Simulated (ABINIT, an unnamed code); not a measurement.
# Quasiparticle gap of CsBH4 (F-43m) in ABINIT, part 2 of 3

Wanted: ground state, empty states, screening and self-energy for CsBH4 (F-43m).

ABINIT 10.8.3.22 (patched build); LDA and many-body steps on it, plane waves. Known limits of the many-body steps: not at the basis limit; no spin-orbit coupling; coarse k mesh.

So far. Step 2 (Ground state): The gap is direct, at (0.500, 0.500, 0.000).

### Step 3. Bands along the symmetry lines

Level of this step: DFT, LDA, plane waves, norm-conserving pseudopotentials (ABINIT).

Levels along a band path, at the cheap level, show where the edges lie and whether the meshes to come will hold them.

Input file run.abi:

```
acell 3*1.0 Angstrom
rprim 
  0.000000000000 3.665985860000 3.665985860000
  3.665985860000 0.000000000000 3.665985860000
  3.665985860000 3.665985860000 0.000000000000
ntypat 3
znucl 55 5 1
natom 6
typat 1 2 3 3 3 3
xred 
  0.000000000000 0.000000000000 0.000000000000
  0.500000000000 0.500000000000 0.500000000000
  0.596621622500 0.596621622500 0.596621622500
  0.210135132500 0.596621622500 0.596621622500
  0.596621622500 0.596621622500 0.210135132500
  0.596621622500 0.210135132500 0.596621622500
pp_dirpath "pseudos"
pseudos "Cs.upf, B.upf, H.upf"
ecut 34
iscf -2
irdden 1
kptopt 0
nkpt 50
kpt 
  0.00000000 0.00000000 0.00000000
  -0.06250000 -0.06250000 0.00000000
  -0.12500000 -0.12500000 0.00000000
  -0.18750000 -0.18750000 0.00000000
  -0.25000000 -0.25000000 0.00000000
  -0.31250000 -0.31250000 0.00000000
  -0.37500000 -0.37500000 0.00000000
  -0.43750000 -0.43750000 0.00000000
  -0.50000000 -0.50000000 0.00000000
  -0.48437500 -0.48437500 0.03125000
  -0.46875000 -0.46875000 0.06250000
  -0.45312500 -0.45312500 0.09375000
  -0.43750000 -0.43750000 0.12500000
  -0.42187500 -0.42187500 0.15625000
  -0.40625000 -0.40625000 0.18750000
  -0.39062500 -0.39062500 0.21875000
  -0.37500000 -0.37500000 0.25000000
  -0.37500000 0.00000000 0.37500000
  -0.32812500 0.00000000 0.32812500
  -0.28125000 0.00000000 0.28125000
  -0.23437500 0.00000000 0.23437500
  -0.18750000 0.00000000 0.18750000
  -0.14062500 0.00000000 0.14062500
  -0.09375000 0.00000000 0.09375000
  -0.04687500 0.00000000 0.04687500
  0.00000000 0.00000000 0.00000000
  0.00000000 0.00000000 0.06250000
  0.00000000 0.00000000 0.12500000
  0.00000000 0.00000000 0.18750000
  0.00000000 0.00000000 0.25000000
  0.00000000 0.00000000 0.31250000
  0.00000000 0.00000000 0.37500000
  0.00000000 0.00000000 0.43750000
  -0.00000000 0.00000000 0.50000000
  -0.06250000 -0.03125000 0.46875000
  -0.12500000 -0.06250000 0.43750000
  -0.18750000 -0.09375000 0.40625000
  -0.25000000 -0.12500000 0.37500000
  -0.31250000 -0.15625000 0.34375000
  -0.37500000 -0.18750000 0.31250000
  -0.43750000 -0.21875000 0.28125000
  -0.50000000 -0.25000000 0.25000000
  -0.50000000 -0.28125000 0.21875000
  -0.50000000 -0.31250000 0.18750000
  -0.50000000 -0.34375000 0.15625000
  -0.50000000 -0.37500000 0.12500000
  -0.50000000 -0.40625000 0.09375000
  -0.50000000 -0.43750000 0.06250000
  -0.50000000 -0.46875000 0.03125000
  -0.50000000 -0.50000000 0.00000000
istwfk *1
nband 15
nbdbuf 2
tolwfr 1e-08
nstep 40
prtwf 0
prtvol 0
indata_prefix "in"
outdata_prefix "out"
tmpdata_prefix "tmp"
```

Launch:

```sh
$ abinit run.abi > log
```

Numbers of over 12 decimals in the logs are rounded to 6 here.

The program printed:

```text
.Version 10.8.3.22 of ABINIT. v10.8.2 released Aug 2026.

 Symmetries : space group F-4 3 m (#216); Bravais cF (face-center cubic)
[... echo of the input left out ...]
== DATASET  1 ==================================================================
-   mpi_nproc: 1, omp_nthreads: -1 (-1 if OMP is not activated)

--- !DatasetInfo
iteration_state: {dtset: 1, }
dimensions: {natom: 6, nkpt: 50, mband: 15, nsppol: 1, nspinor: 1, nspden: 1, mpw: 6346, }
cutoff_energies: {ecut:  34.0, pawecutdg:  -1.0, }
electrons: {nelect:   1.60000000E+01, charge:   0.00000000E+00, occopt:   1.00000000E+00, tsmear:   1.00000000E-02, }

 Real(R)+Recip(G) space primitive vectors, cartesian coordinates (Bohr,Bohr^-1):
 R(1)=  0.0000000  6.9277093  6.9277093  G(1)= -0.0721739  0.0721739  0.0721739
 R(2)=  6.9277093  0.0000000  6.9277093  G(2)=  0.0721739 -0.0721739  0.0721739
 R(3)=  6.9277093  6.9277093  0.0000000  G(3)=  0.0721739  0.0721739 -0.0721739
 Unit cell volume ucvol=  6.6496526E+02 bohr^3
 Angles (23,13,12)=  6.00000000E+01  6.00000000E+01  6.00000000E+01 degrees

 getcut: wavevector=  0.0000  0.0000  0.0000  ngfft=  54  54  54
         ecut(hartree)=     34.000   => boxcut(ratio)=   2.10055

--- Pseudopotential description ------------------------------------------------
- Cs Generated using ONCVPSP code by D. R. Hamann
- 55.00000   9.00000  201201                  znucl, zion, pspdat
12 -1012 3 -1 2328                            pspcod,pspxc,lmax,lloc,mmax
     nproj     2     2     2     2
  pspatm : epsatm=   21.68725381
         --- l  ekb(1:nproj) -->
             0    6.247599    0.778427
             1    6.343167    0.797067
             2    3.778962    0.917083
[...]
pspatm: atomic psp has been read  and splines computed

- B Generated using ONCVPSP code by D. R. Hamann
-  5.00000   3.00000  180309                  znucl, zion, pspdat
12 -1012 1 -1 1498                            pspcod,pspxc,lmax,lloc,mmax
     nproj     2     2     0     0
  pspatm : epsatm=    3.19369156
         --- l  ekb(1:nproj) -->
[...]
pspatm: atomic psp has been read  and splines computed

- H Generated using ONCVPSP code by D. R. Hamann
-  1.00000   1.00000  180309                  znucl, zion, pspdat
12 -1012 1 -1 1180                            pspcod,pspxc,lmax,lloc,mmax
     nproj     2     1     0     0
  pspatm : epsatm=    0.35439867
         --- l  ekb(1:nproj) -->
[...]
1   -0.275071
 pspatm: atomic psp has been read  and splines computed

--------------------------------------------------------------------------------

================================================================================
 prteigrs : about to open file out_EIG
 Non-SCF case, kpt    1 (  0.00000  0.00000  0.00000), residuals and eigenvalues=
  6.47E-09  8.44E-09  5.39E-09  6.06E-09  7.66E-09  5.56E-09  5.71E-09  9.30E-09
[...]
-7.5466E-01 -2.7975E-01 -2.7154E-01 -2.7154E-01 -2.6178E-01 -8.1128E-02
 -7.0417E-02 -7.0417E-02  1.2425E-01  2.1978E-01  2.5648E-01  2.6028E-01
[...]
--- !ResultsGS
iteration_state: {dtset: 1, }
comment   : Summary of ground state results
lattice_vectors:
- [  0.0000000,   6.9277093,   6.9277093, ]
- [  6.9277093,   0.0000000,   6.9277093, ]
- [  6.9277093,   6.9277093,   0.0000000, ]
lattice_lengths: [   9.79726,    9.79726,    9.79726, ]
lattice_angles: [ 60.000,  60.000,  60.000, ] # degrees, (23, 13, 12)
lattice_volume:   6.6496526E+02
convergence: {deltae:  0.000E+00, res2:  0.000E+00, residm:  9.969E-09, diffor:  0.000E+00, }
etotal    :  -2.87744645E+01
entropy   :   0.00000000E+00
fermie    :  -7.04169207E-02
cartesian_stress_tensor: null
pressure_GPa: null
xred      :
- [  0.0000E+00,   0.0000E+00,   0.0000E+00, Cs]
- [  5.0000E-01,   5.0000E-01,   5.0000E-01,  B]
- [  5.9662E-01,   5.9662E-01,   5.9662E-01,  H]
- [  2.1014E-01,   5.9662E-01,   5.9662E-01,  H]
- [  5.9662E-01,   5.9662E-01,   2.1014E-01,  H]
- [  5.9662E-01,   2.1014E-01,   5.9662E-01,  H]
cartesian_forces: null
force_length_stats: {min: null, max: null, mean: null, }

 Integrated electronic density in atomic spheres:
 ------------------------------------------------
 Atom  Sphere_radius  Integrated_density
[...]
================================================================================

 ----iterations are completed or convergence reached----

 Mean square residual over all n,k,spin=   71.509E-10; max=  99.688E-10
 reduced coordinates (array xred) for    6 atoms
[...]
0.596621622500      0.596621622500      0.210135132500
       0.596621622500      0.210135132500      0.596621622500

 cartesian coordinates (angstrom) at end:
    1      0.000000     0.000000     0.000000
    2      3.665986     3.665986     3.665986
    3      4.374413     4.374413     4.374413
    4      4.374413     2.957559     2.957559
    5      2.957559     2.957559     4.374413
    6      2.957559     4.374413     2.957559
 length scales=  1.889726125908  1.889726125908  1.889726125908 bohr
              =  1.000000000000  1.000000000000  1.000000000000 angstroms
 prteigrs : about to open file out_EIG
 Eigenvalues (hartree) for nkpt=  50  k points:
 kpt#   1, nband= 15, wtk=  1.00000, kpt=  0.0000  0.0000  0.0000 (reduced coord)
[...]
kpt#   2, nband= 15, wtk=  1.00000, kpt= -0.0625 -0.0625  0.0000 (reduced coord)
[...]
kpt#   3, nband= 15, wtk=  1.00000, kpt= -0.1250 -0.1250  0.0000 (reduced coord)
[...]
kpt#  49, nband= 15, wtk=  1.00000, kpt= -0.5000 -0.4687  0.0313 (reduced coord)
  -0.75466   -0.27968   -0.27288   -0.27162   -0.26024   -0.08118   -0.07091   -0.07042
   0.12506    0.22063    0.25317    0.26089    0.28243    0.29464    0.29653
 kpt#  50, nband= 15, wtk=  1.00000, kpt= -0.5000 -0.5000  0.0000 (reduced coord)
  -0.75466   -0.27975   -0.27154   -0.27154   -0.26178   -0.08113   -0.07042   -0.07042
   0.12425    0.21978    0.25648    0.26028    0.28323    0.29450    0.29450

== END DATASET(S) ==============================================================
================================================================================

 -outvars: echo values of variables after computation  --------
            nband          15
             nkpt          50
          spgroup         216
 [... the other variables as echoed above ...]

 Calculation completed.
```

This step gave:

- gap: 5.297 eV
- k of the valence top: -0.5, -0.4375, 0.0625
- k of the conduction bottom: -0.5, -0.5, 0
- least direct gap: 5.297 eV

The gap is 5.297 eV, as in the run before at this level.

The electronic bands at the labelled points (eV, zero at the top of the highest filled band; v1 is the highest filled band, c1 the lowest empty one):

| point | v4 | v3 | v2 | v1 | c1 | c2 | c3 | c4 |
| --- | --- | --- | --- | --- | --- | --- | --- | --- |
| Γ | -5.33 | -0.03 | -0.03 | -0.03 | 5.68 | 6.69 | 6.69 | 6.69 |
| X | -5.21 | -0.29 | 0.00 | 0.00 | 5.30 | 7.90 | 8.90 | 9.00 |
| U | -4.72 | -0.41 | -0.13 | -0.13 | 5.96 | 7.65 | 8.62 | 8.95 |
| jump to K | -4.72 | -0.41 | -0.13 | -0.13 | 5.96 | 7.65 | 8.62 | 8.95 |
| Γ | -5.33 | -0.03 | -0.03 | -0.03 | 5.68 | 6.69 | 6.69 | 6.69 |
| L | -4.24 | -0.82 | -0.28 | -0.28 | 6.93 | 7.32 | 8.57 | 8.57 |
| W | -4.67 | -0.35 | -0.33 | 0.00 | 6.43 | 6.80 | 8.68 | 8.87 |
| X | -5.21 | -0.29 | 0.00 | 0.00 | 5.30 | 7.90 | 8.90 | 9.00 |

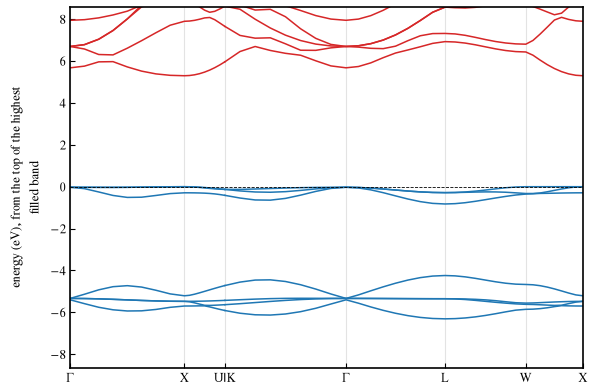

Electronic bands along the path; lines of filled and empty bands in two colours.

### Step 4. Empty states on the mesh, 2×2×2 mesh, 60 bands

The sums over transitions need many empty states on a uniform mesh; this step solves for them.

Input file run.abi:

```
acell 3*1.0 Angstrom
rprim 
  0.000000000000 3.665985860000 3.665985860000
  3.665985860000 0.000000000000 3.665985860000
  3.665985860000 3.665985860000 0.000000000000
ntypat 3
znucl 55 5 1
natom 6
typat 1 2 3 3 3 3
xred 
  0.000000000000 0.000000000000 0.000000000000
  0.500000000000 0.500000000000 0.500000000000
  0.596621622500 0.596621622500 0.596621622500
  0.210135132500 0.596621622500 0.596621622500
  0.596621622500 0.596621622500 0.210135132500
  0.596621622500 0.210135132500 0.596621622500
pp_dirpath "pseudos"
pseudos "Cs.upf, B.upf, H.upf"
ecut 34
ngkpt 2 2 2
nshiftk 1
shiftk 0 0 0
kptopt 1
chksymbreak 0
iscf -2
irdden 1
istwfk *1
nband 60
nbdbuf 4
tolwfr 1e-09
nstep 60
prtvol 0
indata_prefix "in"
outdata_prefix "out"
tmpdata_prefix "tmp"
```

Launch:

```sh
$ abinit run.abi > log
```

The program printed:

```text
.Version 10.8.3.22 of ABINIT. v10.8.2 released Aug 2026.

 Symmetries : space group F-4 3 m (#216); Bravais cF (face-center cubic)
[... echo of the input left out ...]
== DATASET  1 ==================================================================
-   mpi_nproc: 1, omp_nthreads: -1 (-1 if OMP is not activated)

--- !DatasetInfo
iteration_state: {dtset: 1, }
dimensions: {natom: 6, nkpt: 3, mband: 60, nsppol: 1, nspinor: 1, nspden: 1, mpw: 6346, }
cutoff_energies: {ecut:  34.0, pawecutdg:  -1.0, }
electrons: {nelect:   1.60000000E+01, charge:   0.00000000E+00, occopt:   1.00000000E+00, tsmear:   1.00000000E-02, }

 Real(R)+Recip(G) space primitive vectors, cartesian coordinates (Bohr,Bohr^-1):
 R(1)=  0.0000000  6.9277093  6.9277093  G(1)= -0.0721739  0.0721739  0.0721739
 R(2)=  6.9277093  0.0000000  6.9277093  G(2)=  0.0721739 -0.0721739  0.0721739
 R(3)=  6.9277093  6.9277093  0.0000000  G(3)=  0.0721739  0.0721739 -0.0721739
 Unit cell volume ucvol=  6.6496526E+02 bohr^3
 Angles (23,13,12)=  6.00000000E+01  6.00000000E+01  6.00000000E+01 degrees

 getcut: wavevector=  0.0000  0.0000  0.0000  ngfft=  54  54  54
         ecut(hartree)=     34.000   => boxcut(ratio)=   2.10055

--- Pseudopotential description ------------------------------------------------
- Cs Generated using ONCVPSP code by D. R. Hamann
- 55.00000   9.00000  201201                  znucl, zion, pspdat
12 -1012 3 -1 2328                            pspcod,pspxc,lmax,lloc,mmax
     nproj     2     2     2     2
  pspatm : epsatm=   21.68725381
         --- l  ekb(1:nproj) -->
             0    6.247599    0.778427
             1    6.343167    0.797067
             2    3.778962    0.917083
[...]
pspatm: atomic psp has been read  and splines computed

- B Generated using ONCVPSP code by D. R. Hamann
-  5.00000   3.00000  180309                  znucl, zion, pspdat
12 -1012 1 -1 1498                            pspcod,pspxc,lmax,lloc,mmax
     nproj     2     2     0     0
  pspatm : epsatm=    3.19369156
         --- l  ekb(1:nproj) -->
[...]
pspatm: atomic psp has been read  and splines computed

- H Generated using ONCVPSP code by D. R. Hamann
-  1.00000   1.00000  180309                  znucl, zion, pspdat
12 -1012 1 -1 1180                            pspcod,pspxc,lmax,lloc,mmax
     nproj     2     1     0     0
  pspatm : epsatm=    0.35439867
         --- l  ekb(1:nproj) -->
[...]
1   -0.275071
 pspatm: atomic psp has been read  and splines computed

--------------------------------------------------------------------------------

================================================================================
 prteigrs : about to open file out_EIG
 Non-SCF case, kpt    1 (  0.00000  0.00000  0.00000), residuals and eigenvalues=
  5.47E-10  5.77E-10  1.66E-10  5.85E-10  8.95E-10  9.41E-11  3.93E-10  8.47E-10
  9.75E-10  2.54E-10  3.87E-10  6.95E-10  5.61E-10  6.97E-10  7.84E-10  1.84E-10
  3.64E-10  7.05E-10  2.08E-10  3.50E-10  7.84E-10  4.19E-10  5.66E-10  8.37E-10
[...]
2.93E-10  4.15E-10  8.69E-10  6.55E-10
 -7.5550E-01 -2.6885E-01 -2.6641E-01 -2.6641E-01 -2.6641E-01 -7.1384E-02
 -7.1384E-02 -7.1384E-02  1.3815E-01  1.7559E-01  1.7559E-01  1.7559E-01
  2.2152E-01  2.2152E-01  2.7265E-01  4.3854E-01  4.3854E-01  4.3854E-01
[...]
1.0119E+00  1.0119E+00  1.0377E+00  1.0377E+00  1.0377E+00  1.0527E+00
  1.0527E+00  1.0527E+00  1.0534E+00  1.0534E+00  1.0534E+00  1.0801E+00
 prteigrs : prtvol=0 or 1, do not print more k-points.

--- !ResultsGS
iteration_state: {dtset: 1, }
comment   : Summary of ground state results
lattice_vectors:
- [  0.0000000,   6.9277093,   6.9277093, ]
- [  6.9277093,   0.0000000,   6.9277093, ]
- [  6.9277093,   6.9277093,   0.0000000, ]
lattice_lengths: [   9.79726,    9.79726,    9.79726, ]
lattice_angles: [ 60.000,  60.000,  60.000, ] # degrees, (23, 13, 12)
lattice_volume:   6.6496526E+02
convergence: {deltae:  0.000E+00, res2:  0.000E+00, residm:  9.871E-10, diffor:  0.000E+00, }
etotal    :  -2.87744645E+01
entropy   :   0.00000000E+00
fermie    :  -7.04169207E-02
cartesian_stress_tensor: null
pressure_GPa: null
xred      :
- [  0.0000E+00,   0.0000E+00,   0.0000E+00, Cs]
- [  5.0000E-01,   5.0000E-01,   5.0000E-01,  B]
- [  5.9662E-01,   5.9662E-01,   5.9662E-01,  H]
- [  2.1014E-01,   5.9662E-01,   5.9662E-01,  H]
- [  5.9662E-01,   5.9662E-01,   2.1014E-01,  H]
- [  5.9662E-01,   2.1014E-01,   5.9662E-01,  H]
cartesian_forces: null
force_length_stats: {min: null, max: null, mean: null, }

 Integrated electronic density in atomic spheres:
 ------------------------------------------------
 Atom  Sphere_radius  Integrated_density
[...]
================================================================================

 ----iterations are completed or convergence reached----

 Mean square residual over all n,k,spin=   53.211E-11; max=  98.706E-11
 reduced coordinates (array xred) for    6 atoms
[...]
0.596621622500      0.596621622500      0.210135132500
       0.596621622500      0.210135132500      0.596621622500

 cartesian coordinates (angstrom) at end:
    1      0.000000     0.000000     0.000000
    2      3.665986     3.665986     3.665986
[...]
6      2.957559     4.374413     2.957559
 length scales=  1.889726125908  1.889726125908  1.889726125908 bohr
              =  1.000000000000  1.000000000000  1.000000000000 angstroms
 prteigrs : about to open file out_EIG
 Eigenvalues (hartree) for nkpt=   3  k points:
 kpt#   1, nband= 60, wtk=  0.12500, kpt=  0.0000  0.0000  0.0000 (reduced coord)
[...]
0.78476    0.78476    0.78476    0.94599    1.00497    1.00497    1.00497    1.01192
   1.01192    1.01192    1.03773    1.03773    1.03773    1.05275    1.05275    1.05275
   1.05336    1.05336    1.05336    1.08011
 prteigrs : prtvol=0 or 1, do not print more k-points.

== END DATASET(S) ==============================================================
================================================================================

 -outvars: echo values of variables after computation  --------
            nband          60
             nkpt           3
          spgroup         216
 [... the other variables as echoed above ...]

 Calculation completed.
```

Numbers from this step:

```yaml
gap: 5.297 eV
k_of_the_valence_top: 0.5, 0.5, 0
k_of_the_conduction_bottom: 0.5, 0.5, 0
least_direct_gap: 5.297 eV
k_points_computed: 3
lowest_point_of_the_top_converged_band_above_the_valence_top: 30.56 eV
```

On this mesh the gap is 5.297 eV.

### Step 5. Screening, 2×2×2 mesh, 56 bands, screening to 98 eV

The RPA dielectric matrix is built and inverted for each q.

This step: RPA screening on LDA, plane waves, norm-conserving pseudopotentials.

run.abi: that of step 4 with these lines changed.

```diff
@@ -24,10 +24,11 @@
 chksymbreak 0
-iscf -2
-irdden 1
 istwfk *1
-nband 60
-nbdbuf 4
-tolwfr 1e-09
-nstep 60
-prtvol 0
+occopt 1
+irdwfk 1
+optdriver 3
+nband 56
+ecuteps 3.6
+inclvkb 2
+awtr 1
+symchi 1
 indata_prefix "in"
```

Launch:

```sh
$ abinit run.abi > log
```

The program printed:

```text
.Version 10.8.3.22 of ABINIT. v10.8.2 released Aug 2026.

 Symmetries : space group F-4 3 m (#216); Bravais cF (face-center cubic)
[... echo of the input left out ...]
== DATASET  1 ==================================================================
-   mpi_nproc: 1, omp_nthreads: -1 (-1 if OMP is not activated)

--- !DatasetInfo
iteration_state: {dtset: 1, }
dimensions: {natom: 6, nkpt: 3, mband: 56, nsppol: 1, nspinor: 1, nspden: 1, mpw: 6346, }
cutoff_energies: {ecut:  34.0, pawecutdg:  -1.0, }
electrons: {nelect:   1.60000000E+01, charge:   0.00000000E+00, occopt:   1.00000000E+00, tsmear:   1.00000000E-02, }

 SCREENING: Calculation of the susceptibility and dielectric matrices

 Based on a program developped by R.W. Godby, V. Olevano, G. Onida, and L. Reining.
 Incorporated in ABINIT by V. Olevano, G.-M. Rignanese, and M. Torrent.
.Using double precision arithmetic ; gwpc =  8

[... cell and pseudopotentials left out ...]
--------------------------------------------------------------------------------

 ==== K-mesh for the wavefunctions ====
 Number of points in the irreducible wedge :     3
[... list of points left out ...]
 Together with 24 symmetry operations and time-reversal symmetry
 yields     8 points in the full Brillouin Zone.

 ==== Q-mesh for the screening function ====
 Number of points in the irreducible wedge :     3
[... list of points left out ...]
 Together with 24 symmetry operations and time-reversal symmetry
 yields     8 points in the full Brillouin Zone.

 setmesh: FFT mesh size selected  =    36x   36x   36
          total number of points  =        46656

 vcoul_init : cutoff-mode = AUXILIARY_FUNCTION
 q-points for optical limit:   1
     1)      0.000010    0.000020    0.000030

- screening: taking advantage of time-reversal symmetry
- Maximum band index for partially occupied states nbvw = 8
- Remaining bands to be divided among processors   nbcw = 48
- Number of bands treated by each node ~48

 Number of electrons calculated from density =   16.0000; Expected =   16.0000
 average of density, n =  0.024061
 r_s =    2.1488
 omega_plasma =   14.9629 [eV]

 calculating chi0 at frequencies [eV] :
  1    0.000000E+00    0.000000E+00
  2    0.000000E+00    1.496291E+01

--------------------------------------------------------------------------------
  q-point number  1        q = ( 0.000000, 0.000000, 0.000000) [r.l.u.]
--------------------------------------------------------------------------------
[... chi0 elements left out ...]
 For q-point:  0.000010 0.000020 0.000030
  dielectric constant =   2.3498
  dielectric constant without local fields =   2.7388

  Average fulfillment of the sum rule on Im[epsilon] for q-point    1 :     63.62  [%]
[... wings left out ...]
  q-point number  2        q = ( 0.500000, 0.000000, 0.000000) [r.l.u.]
--------------------------------------------------------------------------------
[... chi0 elements left out ...]
  Average fulfillment of the sum rule on Im[epsilon] for q-point    2 :     75.96  [%]

 [... 1 further q-points ...]
```

This step gave:

| Quantity | Value |
| --- | --- |
| ε∞ with local fields, on this mesh, along the program's q direction | 2.350 |
| the same without local fields | 2.739 |
| plasma frequency | 14.96 eV |
| plane waves in the screening matrix | 229 |

Local fields lower ε∞ by 14 %. On a Γ-centred mesh this coarse the value itself is usually too large, while a short band sum pulls it down.

[end of part 2 of 3]

[Paths, hosts, dates, memory and timing lines, banners, echoed tables and standing remarks are left out of the program output.]

[Logs are printed without paths, hosts, clocks, repeated set-up lines and the standing remarks that a program may print on its own settings, such as how far it seeks lower states.]

[Runs of the session that timed out or met a known fault of the program may be left out.]

[Hosts, paths, dates, database ids (printed as entryN), source tags and the programs' standing remarks are cut or masked in the printed files.]

[G0W0 gaps are taken among the corrected bands and points alone; a level outside them can change the order at an edge.]

[Where the unnamed code stands beside ABINIT at settings called matched, ABINIT's density can come from a denser mesh and the files from another edition; pairs whose starting gaps differed by over 0.03 eV were left out, so agreement reads better than it is.]
